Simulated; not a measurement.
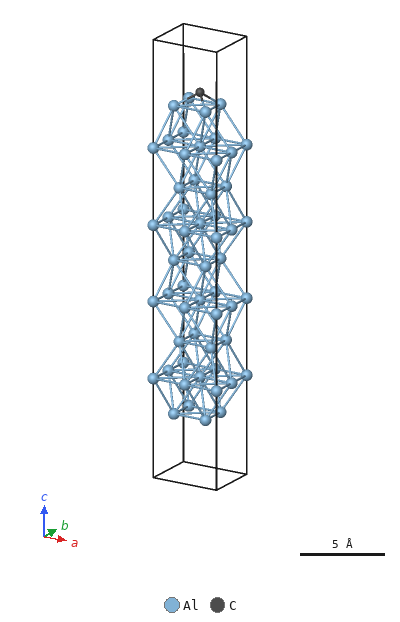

The starting structure (ball-and-stick view of the cell of the calculation, with the vacuum cut short, seen slightly off an axis). An atom can appear more than once, as a periodic image.

Geometry relaxation, with input and output: Al36C (part 1 of 2)

System: Al36C (slab, 37 atoms in the cell).
Method: DFT PBE, scalar-relativistic, plane waves, PAW, PAW set soft_1, no spin polarisation.

The structure derives from a Materials Project entry. The input holds or restrains some coordinates. Forces given for the steps count only the free coordinates.

Output:
```
Engine: dft, aarch64-unknown-linux-gnu
Pseudopotentials: kind: paw
Pseudopotential: Al, paw, valence charge 3, recommended cutoff 420 eV (normal), [file]
Pseudopotential: C, paw, valence charge 4, recommended cutoff 420 eV (normal), [file]
Functional definition: PBE
  parameter kappa = 0.804
  parameter beta = 0.06672455060314922
  exchange = pbe_x(kappa = kappa, mu = beta*pi^2/3)
  correlation = pbe_c(beta = beta)
Crystal: 37 atoms, lattice volume = 966.393 Å³
Basis set: ecut = 420 eV, 18979 PW (Γ), exchange–correlation on 80×80×480 points (8 copies of the dense FFT grid, shifted against one another)
Bands: 93, of which v1, the nominal top of the filled ones, is band 56 counted from 1 (55 counted from 0)
Symmetry: 6 space group operations
Space group: P3m1 (ITA 156), of the structure as read, at distance tolerance 9.9e-5 Å
k-points: 7 of 36 (time reversal used)
Non-local potential: Al, projectors of the file, l = 0: 2, l = 1: 2, l = 2: 1
Non-local potential: C, projectors of the file, l = 0: 2, l = 1: 2, l = 2: 1
PAW form: soft (Blöchl's): semilocal exchange-correlation on the pseudo side does not see the compensation charge
PAW one-centre angular grid: Al, 110 points (default); XC on 64 Gauss nodes
PAW one-centre angular grid: C, 110 points (default); XC on 64 Gauss nodes
Initial density: superposition of atomic densities (neutral atoms: chi_scale 0, normalization atom)
Initial wavefunctions: pseudopotential atomic-orbital guess
Functional: x = pbe(κ = 0.804, μ = 0.2195149727645171), c = pbe(β = 0.06672455060314922)
SCF iter   1: F=—  HF=-19602.553454 eV  |F-HF|=—  |Δ(HF+E_count)|=         —  Δρ=3.60e-2  dr2=4.93e1  ethr=3.10e-3  p=0.000 e·Å  D=6.07e-9 V/Å  ΔV_dip=-0.00 eV  dr2_dipole=2.67e1  V_vac-E_F(+/−)=6.93/6.93 eV  ⟨swp⟩=8.3  Hψ=3809  notcnv=0  defer=35
efield: sawtooth ramp at fractional position 0.8839 (placed from the atoms, in the widest stretch of the axis that holds none; the zero of the levels goes with the place), width 0.0400; the density the first Hamiltonian is built on has a dipole p = 0.000 e·Å; the dipole correction subtracts the counter field D = 6.07e-9 V/Å, which shifts the + side's vacuum level by -0.00 eV against the − side's; the planar-averaged density in the ramp window peaks in size at 3.4e-8 e/Å³
preconditioner: auto → LDOS  [metal: Δε(μ)=0.038 eV  Ē_g=6.825 eV  σ=0.100 eV  W_gap=0.21  n_scr=110 (ndim 8)  ℏωp=12.6 eV  f_vac=0.302  D(μ)=15.88/eV (n_scr^D=96)  β→1.0]
SCF iter   2: F=—  HF=-19596.352238 eV  |F-HF|=—  |Δ(HF+E_count)|=    6.20e0  Δρ=1.37e-2  dr2=5.22e0  ethr=3.10e-3  p=-0.120 e·Å  D=-2.24e-2 V/Å  ΔV_dip=0.77 eV  dr2_dipole=3.20e0  V_vac-E_F(+/−)=4.53/3.76 eV  ⟨swp⟩=3.9  Hψ=1437  notcnv=0  defer=192
SCF iter   3: F=—  HF=-19596.013842 eV  |F-HF|=—  |Δ(HF+E_count)|=   3.38e-1  Δρ=2.69e-3  dr2=3.11e-1  ethr=3.10e-3  p=-0.097 e·Å  D=-1.81e-2 V/Å  ΔV_dip=0.62 eV  dr2_dipole=1.48e-1  V_vac-E_F(+/−)=4.99/4.37 eV  ⟨swp⟩=2.3  Hψ=959  notcnv=0  defer=191
SCF iter   4: F=—  HF=-19595.968502 eV  |F-HF|=—  |Δ(HF+E_count)|=   4.53e-2  Δρ=6.34e-4  dr2=2.48e-2  ethr=2.77e-4  p=-0.126 e·Å  D=-2.37e-2 V/Å  ΔV_dip=0.81 eV  dr2_dipole=1.13e-2  V_vac-E_F(+/−)=4.97/4.16 eV  ⟨swp⟩=2.3  Hψ=979  notcnv=0  defer=188
SCF iter   5: F=—  HF=-19595.967273 eV  |F-HF|=—  |Δ(HF+E_count)|=   1.23e-3  Δρ=2.08e-4  dr2=1.41e-3  ethr=2.22e-5  p=-0.131 e·Å  D=-2.45e-2 V/Å  ΔV_dip=0.84 eV  dr2_dipole=5.61e-4  V_vac-E_F(+/−)=4.95/4.11 eV  ⟨swp⟩=2.1  Hψ=885  notcnv=0  defer=188
SCF iter   6: F=—  HF=-19595.967470 eV  |F-HF|=—  |Δ(HF+E_count)|=   1.97e-4  Δρ=5.50e-5  dr2=1.44e-4  ethr=1.26e-6  p=-0.131 e·Å  D=-2.45e-2 V/Å  ΔV_dip=0.84 eV  dr2_dipole=1.03e-4  V_vac-E_F(+/−)=4.95/4.11 eV  ⟨swp⟩=2.1  Hψ=795  notcnv=0  defer=188
SCF iter   7: F=-19595.967478 eV  HF=-19595.967482 eV  |F-HF|=4.13e-6  |Δ(HF+E_count)|=   1.23e-5  Δρ=1.39e-5  dr2=7.47e-6  ethr=1.40e-8  p=-0.131 e·Å  D=-2.46e-2 V/Å  ΔV_dip=0.84 eV  dr2_dipole=4.74e-8  V_vac-E_F(+/−)=4.95/4.10 eV  ⟨swp⟩=42.7  Hψ=6071  notcnv=0
SCF 1 converged in 7 iterations: F = -19595.967478 eV  dr2 = 7.47e-6
  greatest PAW one-centre occupation: 0.694 electrons in one spin orbital (limit 2), on the C atom at site 36 (counted from 0), in its partial waves of l = 0
relax step   1: F+E_penalty+E_count = -19595.96747813 eV  Δ(F+E_penalty+E_count) = +0.000e0 eV  max|allowed force component| = 5.225e-1 eV/Å  Δτ_max = 0.0000 Å  (7 SCF iters, dr2 threshold 1.56e-5 eV, accepted)
Initial density: handed on by an earlier stage of this run
Initial wavefunctions: those handed on with the density
iter 1 solved again at ethr=6.57e-6 eV; its pass at ethr=3.10e-3 eV (dr2=7.35e-3 eV) is discarded
SCF iter   1: F=—  HF=-19595.977157 eV  |F-HF|=—  |Δ(HF+E_count)|=         —  Δρ=5.48e-4  dr2=7.18e-3  ethr=6.57e-6  p=-0.131 e·Å  D=-2.46e-2 V/Å  ΔV_dip=0.84 eV  dr2_dipole=1.71e-3  V_vac-E_F(+/−)=4.95/4.10 eV  ⟨swp⟩=1.4  Hψ=1557  notcnv=0  defer=25
efield: sawtooth ramp at fractional position 0.8839 (handed on by an earlier solve), width 0.0400; the density the first Hamiltonian is built on has a dipole p = -0.131 e·Å; the dipole correction subtracts the counter field D = -2.46e-2 V/Å, which shifts the + side's vacuum level by +0.84 eV against the − side's; the planar-averaged density in the ramp window peaks in size at 1.4e-6 e/Å³
preconditioner: auto → LDOS  [metal: Δε(μ)=0.084 eV  Ē_g=6.616 eV  σ=0.100 eV  W_gap=0.43  n_scr=110 (ndim 8)  ℏωp=12.6 eV  f_vac=0.315  D(μ)=11.76/eV (n_scr^D=70)  β→1.0]
SCF iter   2: F=—  HF=-19595.976329 eV  |F-HF|=—  |Δ(HF+E_count)|=   8.28e-4  Δρ=4.06e-4  dr2=2.99e-3  ethr=6.41e-6  p=-0.137 e·Å  D=-2.57e-2 V/Å  ΔV_dip=0.88 eV  dr2_dipole=2.92e-4  V_vac-E_F(+/−)=4.98/4.10 eV  ⟨swp⟩=2.1  Hψ=864  notcnv=0  defer=25
SCF iter   3: F=—  HF=-19595.975824 eV  |F-HF|=—  |Δ(HF+E_count)|=   5.04e-4  Δρ=4.63e-5  dr2=6.49e-5  ethr=2.67e-6  p=-0.135 e·Å  D=-2.53e-2 V/Å  ΔV_dip=0.87 eV  dr2_dipole=5.94e-6  V_vac-E_F(+/−)=4.97/4.10 eV  ⟨swp⟩=2.0  Hψ=863  notcnv=0  defer=25
SCF iter   4: F=-19595.975813 eV  HF=-19595.975812 eV  |F-HF|=1.36e-6  |Δ(HF+E_count)|=   1.26e-5  Δρ=1.18e-5  dr2=2.72e-6  ethr=1.52e-8  p=-0.136 e·Å  D=-2.54e-2 V/Å  ΔV_dip=0.87 eV  dr2_dipole=2.82e-9  V_vac-E_F(+/−)=4.97/4.10 eV  ⟨swp⟩=22.6  Hψ=4209  notcnv=0
SCF 2 converged in 4 iterations: F = -19595.975813 eV  dr2 = 2.72e-6
relax step   2: F+E_penalty+E_count = -19595.97581310 eV  Δ(F+E_penalty+E_count) = -8.335e-3 eV  max|allowed force component| = 3.402e-1 eV/Å  Δτ_max = 0.0193 Å  (4 SCF iters, dr2 threshold 1.71e-5 eV, accepted)
SCF iter   1: F=—  HF=-19595.986732 eV  |F-HF|=—  |Δ(HF+E_count)|=         —  Δρ=1.02e-3  dr2=2.65e-2  ethr=2.26e-4  p=-0.136 e·Å  D=-2.54e-2 V/Å  ΔV_dip=0.87 eV  dr2_dipole=7.61e-3  V_vac-E_F(+/−)=4.97/4.10 eV  ⟨swp⟩=2.0  Hψ=1265  notcnv=0  defer=105
efield: sawtooth ramp at fractional position 0.8839 (handed on by an earlier solve), width 0.0400; the density the first Hamiltonian is built on has a dipole p = -0.136 e·Å; the dipole correction subtracts the counter field D = -2.54e-2 V/Å, which shifts the + side's vacuum level by +0.87 eV against the − side's; the planar-averaged density in the ramp window peaks in size at 1.3e-6 e/Å³
preconditioner: auto → LDOS  [metal: Δε(μ)=0.086 eV  Ē_g=6.611 eV  σ=0.100 eV  W_gap=0.44  n_scr=110 (ndim 8)  ℏωp=12.6 eV  f_vac=0.315  D(μ)=11.49/eV (n_scr^D=56)  β→1.0]
SCF iter   2: F=—  HF=-19595.984073 eV  |F-HF|=—  |Δ(HF+E_count)|=   2.66e-3  Δρ=7.53e-4  dr2=1.15e-2  ethr=2.37e-5  p=-0.146 e·Å  D=-2.74e-2 V/Å  ΔV_dip=0.94 eV  dr2_dipole=2.00e-3  V_vac-E_F(+/−)=5.04/4.10 eV  ⟨swp⟩=2.0  Hψ=1147  notcnv=0  defer=118
SCF iter   3: F=—  HF=-19595.982086 eV  |F-HF|=—  |Δ(HF+E_count)|=   1.99e-3  Δρ=6.81e-5  dr2=1.20e-4  ethr=1.03e-5  p=-0.143 e·Å  D=-2.67e-2 V/Å  ΔV_dip=0.91 eV  dr2_dipole=9.79e-8  V_vac-E_F(+/−)=5.02/4.10 eV  ⟨swp⟩=2.0  Hψ=859  notcnv=0  defer=118
SCF iter   4: F=—  HF=-19595.982148 eV  |F-HF|=—  |Δ(HF+E_count)|=   6.19e-5  Δρ=2.44e-5  dr2=1.01e-5  ethr=1.07e-7  p=-0.144 e·Å  D=-2.69e-2 V/Å  ΔV_dip=0.92 eV  dr2_dipole=5.13e-7  V_vac-E_F(+/−)=5.02/4.10 eV  ⟨swp⟩=3.0  Hψ=1270  notcnv=0  defer=118
SCF iter   5: F=-19595.982155 eV  HF=-19595.982154 eV  |F-HF|=7.87e-7  |Δ(HF+E_count)|=   5.54e-6  Δρ=7.60e-6  dr2=5.81e-7  ethr=6.46e-9  p=-0.144 e·Å  D=-2.69e-2 V/Å  ΔV_dip=0.92 eV  dr2_dipole=1.13e-9  V_vac-E_F(+/−)=5.02/4.10 eV  ⟨swp⟩=21.6  Hψ=3947  notcnv=0
SCF 3 converged in 5 iterations: F = -19595.982155 eV  dr2 = 5.81e-7
relax step   3: F+E_penalty+E_count = -19595.98215461 eV  Δ(F+E_penalty+E_count) = -6.342e-3 eV  max|allowed force component| = 7.440e-3 eV/Å  Δτ_max = 0.0363 Å  (5 SCF iters, dr2 threshold 7.23e-6 eV, accepted)
iter 1 solved again at ethr=5.39e-10 eV; its pass at ethr=3.10e-3 eV (dr2=6.04e-7 eV) is discarded
SCF iter   1: F=—  HF=-19595.982106 eV  |F-HF|=—  |Δ(HF+E_count)|=         —  Δρ=7.66e-6  dr2=6.07e-7  ethr=5.39e-10  p=-0.144 e·Å  D=-2.69e-2 V/Å  ΔV_dip=0.92 eV  dr2_dipole=9.71e-10  V_vac-E_F(+/−)=5.02/4.10 eV  ⟨swp⟩=1.1  Hψ=1555  notcnv=0
efield: sawtooth ramp at fractional position 0.8839 (handed on by an earlier solve), width 0.0400; the density the first Hamiltonian is built on has a dipole p = -0.144 e·Å; the dipole correction subtracts the counter field D = -2.69e-2 V/Å, which shifts the + side's vacuum level by +0.92 eV against the − side's; the planar-averaged density in the ramp window peaks in size at 1.3e-6 e/Å³
preconditioner: auto → LDOS  [metal: Δε(μ)=0.085 eV  Ē_g=6.613 eV  σ=0.100 eV  W_gap=0.43  n_scr=110 (ndim 8)  ℏωp=12.6 eV  f_vac=0.315  D(μ)=11.64/eV (n_scr^D=70)  β→1.0]
SCF iter   2: F=—  HF=-19595.982155 eV  |F-HF|=—  |Δ(HF+E_count)|=   4.91e-5  Δρ=4.24e-6  dr2=3.81e-7  ethr=5.39e-10  p=-0.144 e·Å  D=-2.69e-2 V/Å  ΔV_dip=0.92 eV  dr2_dipole=2.81e-8  V_vac-E_F(+/−)=5.02/4.10 eV  ⟨swp⟩=2.0  Hψ=873  notcnv=0
SCF iter   3: F=-19595.982155 eV  HF=-19595.982155 eV  |F-HF|=5.47e-8  |Δ(HF+E_count)|=   6.52e-8  Δρ=1.12e-6  dr2=1.28e-8  ethr=8.93e-11  p=-0.144 e·Å  D=-2.69e-2 V/Å  ΔV_dip=0.92 eV  dr2_dipole=1.75e-11  V_vac-E_F(+/−)=5.02/4.10 eV  ⟨swp⟩=10.4  Hψ=2744  notcnv=0
SCF 4 converged in 3 iterations: F = -19595.982155 eV  dr2 = 1.28e-8
relax step   4: F+E_penalty+E_count = -19595.98215483 eV  Δ(F+E_penalty+E_count) = -2.179e-7 eV  max|allowed force component| = 8.469e-3 eV/Å  Δτ_max = 0.0000 Å  (3 SCF iters, accepted)
```

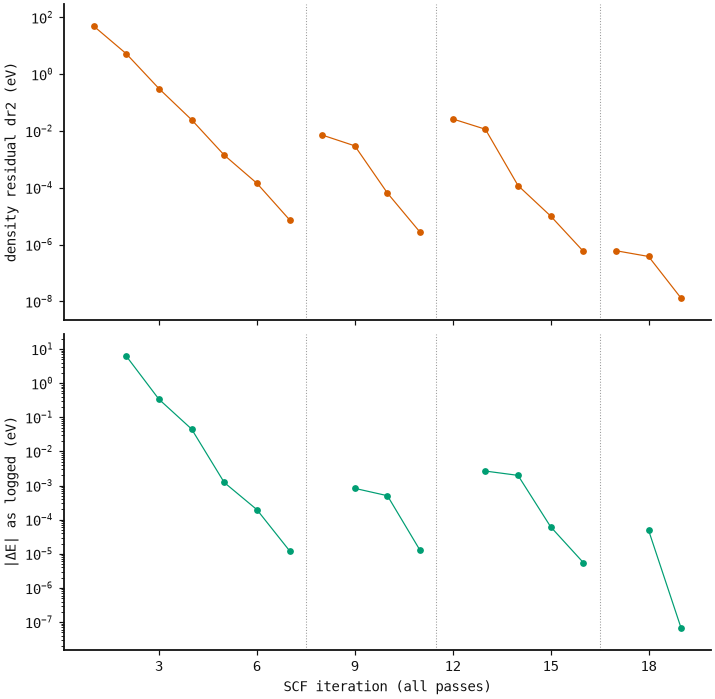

Convergence of the self-consistent field: density residual dr2 and size of the energy change against the SCF iteration. The dotted lines part the SCF passes of the relaxation: geometry steps, rejected trials and re-solves on a re-selected basis. The passes take 7, 4, 5 and 3 iterations.

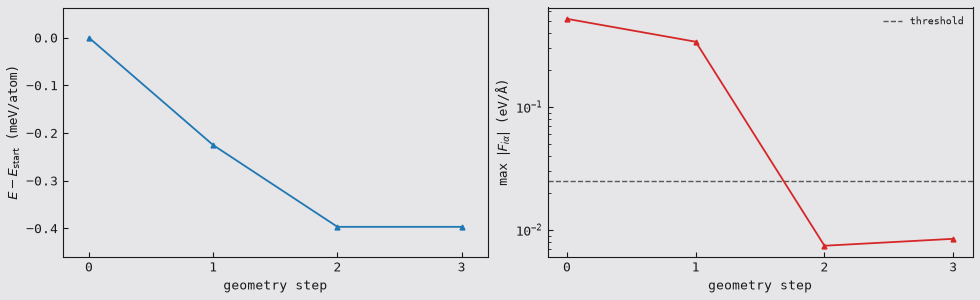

Progress of the restrained relaxation, step by step (the first geometry is step 0 here and step 1 in the log).

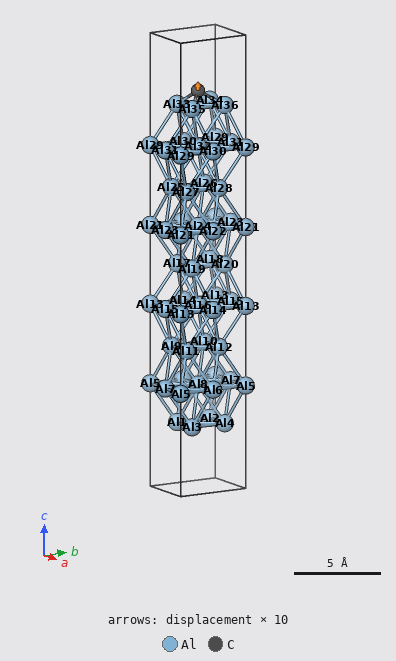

The starting structure with the displacements as orange arrows, magnified 10 times (ball-and-stick view of the cell of the calculation, with the vacuum cut short, seen slightly off an axis). Over 3 geometry steps the energy falls by 0.4 meV per atom. Largest force component: 0.52 eV/Å at the start, 0.0085 eV/Å at the end. The atom that moves furthest is C37 (0.056 Å). Al stays in place. The cell doesn't change. Distances before and after: Al33–C37 1.884 → 1.911 Å. (Atoms are counted from 1 in the order of the input.)

```
SCF converged after 3 iterations
Free energy (F): -19595.982155 eV
Harris-Foulkes:  -19595.982155 eV  (|F-HF|=5.47e-8)
Internal energy: -19595.923944 eV  (E = F + TS)
E sigma→0 (E₀):  -19595.953049 eV
Entropy (-TS):   -0.058211 eV (-1.573 meV/atom)
Fermi energy:    3.218607 eV
Dipole field:    D = -0.026905 V/Å  (p = -0.143691 e·Å, saw-weighted, corrected)
Work function:   Φ+ = 5.0248 eV   Φ− = 4.1030 eV
Levels:          The Fermi level and band energies are counted from a zero that moves with the ramp; work functions are not
--- Per-component energies (eV) ---
  E_band       = -126.714825
  E_kinetic    = 882.114783
  E_local      = -30578.095779  (includes V_loc(G=0)·N_el)
  E_nonlocal   = 386.438078
  E_hartree    = 15206.524090
  E_xc         = -1395.704692
  E_vxc        = -1096.964843  (∫ρ·V_xc dr)
  E_paw        = -16998.035882  (= ΣΔE_a)
  E_vpaw       = -132.959658  (= ΣTr[D̂ρ^β])
  E_aug_tail   = -0.000059  (compensation charges beyond the density's cutoff)
  E_efield     = 0.001933  (sawtooth field / dipole correction)
  E_vefield    = -0.292687  (∫n·V_field dr)
  E_ewald      = 12900.833584
  E_smearing   = -0.058211  (= −TS)
  E_closure    = -0.000000  (closes the sum)
  Σ components = -19595.982155   (vs F -19595.982155, Δ=0.00e0)
--- Forces (eV/Å), atoms counted from 1 ---
  atom   1  Al     0.01481702     0.00855461    -0.03381652
  atom   2  Al    -0.00000000    -0.00000000    -0.04163837
  atom   3  Al    -0.01481702     0.00855461    -0.03381652
  atom   4  Al    -0.00000000    -0.01710922    -0.03381652
  atom   5  Al    -0.00131077     0.00075677     0.06761061
  atom   6  Al     0.00000000    -0.00151354     0.06761061
  atom   7  Al     0.00131077     0.00075677     0.06761061
  atom   8  Al     0.00000000    -0.00000000     0.03467068
  atom   9  Al     0.00000000     0.00511736    -0.03312174
  atom  10  Al     0.00443177    -0.00255868    -0.03312174
  atom  11  Al     0.00000000     0.00000000    -0.02438937
  atom  12  Al    -0.00443177    -0.00255868    -0.03312174
  atom  13  Al     0.01198837    -0.00692149    -0.01281526
  atom  14  Al     0.00000000     0.01384298    -0.01281526
  atom  15  Al    -0.01198837    -0.00692149    -0.01281526
  atom  16  Al     0.00000000     0.00000000     0.01092196
  atom  17  Al     0.04374667     0.02525715    -0.00810460
  atom  18  Al    -0.00000000    -0.00000000    -0.07422966
  atom  19  Al    -0.04374667     0.02525715    -0.00810460
  atom  20  Al    -0.00000000    -0.05051430    -0.00810460
  atom  21  Al    -0.04175793     0.02410895     0.07476641
  atom  22  Al     0.00000000    -0.04821791     0.07476641
  atom  23  Al     0.04175793     0.02410895     0.07476641
  atom  24  Al     0.00000000     0.00000000    -0.00148790
  atom  25  Al     0.00000000    -0.01123646    -0.04883777
  atom  26  Al    -0.00973106     0.00561823    -0.04883777
  atom  27  Al     0.00000000     0.00000000    -0.02540048
  atom  28  Al     0.00973106     0.00561823    -0.04883777
  atom  29  Al     0.00752702    -0.00434573     0.09105824
  atom  30  Al     0.00000000     0.00869145     0.09105824
  atom  31  Al    -0.00752702    -0.00434573     0.09105824
  atom  32  Al    -0.00000000    -0.00000000    -0.14268966
  atom  33  Al    -0.98022248    -0.56593171     0.09098323
  atom  34  Al    -0.00000000    -0.00000000    -0.30744811
  atom  35  Al     0.98022248    -0.56593171     0.09098323
  atom  36  Al     0.00000000     1.13186342     0.09098323
  atom  37  C     -0.00000000    -0.00000000     0.00846869
  max |Σ_I F_I| component: 5.44e-5 eV/Å
--- Band table (eV; the first three rows and the last of 7) ---
  k-point 0: bands = ["-8.2893", "-7.7768", "-7.4749", "-7.0498", "-6.4594", "-5.7204", "-4.8897", "-3.9376", "-2.9211", "-1.9363", "-1.9321", "-1.9321", "-1.8540", "-1.8540", "-1.8340", "-1.8281", "-1.6912", "-1.6912", "-1.6764", "-1.6764", "-1.6200", "-1.6019", "-1.4022", "-1.4022", "-1.3260", "-1.3260", "-1.2839", "-1.2547", "-0.9834", "-0.9834", "-0.8485", "-0.8243", "-0.7423", "-0.7423", "-0.5559", "-0.4122", "-0.4122", "-0.3466", "-0.3466", "0.0100", "0.1835", "0.4111", "0.4111", "0.5280", "0.6045", "0.6045", "0.7526", "1.0640", "1.1453", "1.1453", "1.4084", "1.6054", "1.6054", "1.8325", "2.2719", "2.2719", "2.3296", "2.6919", "2.7170", "2.7170", "2.7463", "3.3441", "3.3441", "3.5420", "3.8218", "4.0208", "4.0208", "4.1264", "4.5182", "4.5182", "4.5924", "4.8627", "4.8627", "5.0479", "5.5397", "5.7993", "5.7993", "6.1378", "6.3638", "6.3974", "6.3974", "6.7720", "7.1059", "7.1059", "7.3514", "7.6891", "7.7541", "7.8026", "7.8026", "7.9989", "8.3550", "8.3550", "8.8581"]
  k-point 1: bands = ["-8.2127", "-7.6116", "-7.3141", "-6.8942", "-6.3076", "-5.5774", "-4.7630", "-3.8479", "-3.6544", "-3.4081", "-3.0839", "-2.8354", "-2.6919", "-2.6797", "-2.5079", "-2.4682", "-2.4128", "-2.1476", "-2.0767", "-1.9530", "-1.6768", "-1.6712", "-1.4388", "-1.1679", "-1.1368", "-0.9404", "-0.7693", "-0.7676", "-0.6056", "-0.5899", "-0.5234", "-0.3983", "-0.3689", "-0.2238", "-0.2151", "0.0414", "0.0863", "0.1337", "0.2020", "0.3530", "0.5619", "0.6024", "0.7687", "0.9042", "0.9251", "0.9693", "1.2015", "1.3032", "1.3341", "1.4674", "1.6594", "1.8315", "1.9554", "2.1014", "2.4406", "2.4731", "2.6647", "2.7969", "2.9968", "3.0130", "3.1546", "3.3723", "3.4582", "3.6882", "3.9449", "4.0965", "4.2525", "4.3309", "4.6060", "4.6396", "4.8097", "5.2199", "5.2517", "5.4702", "5.6936", "5.7772", "5.9403", "5.9710", "6.4575", "6.5109", "6.6111", "6.7678", "6.8491", "6.9033", "7.0277", "7.0530", "7.3431", "7.3477", "7.4267", "7.4705", "7.5054", "7.7312", "7.8636"]
```

The PBE relaxation behind this (37 atoms in its input) took 80 s of wall time on 4 threads of Arm Neoverse V1, with a peak memory of 2.1 GiB. The command was `dft run input.yaml --threads 4 --pin off --max-ram 12288MiB --backend cpu --events-out ev --progress --plain --runs-dir out`. The host was shared, so the time is rough. The program was a development build.
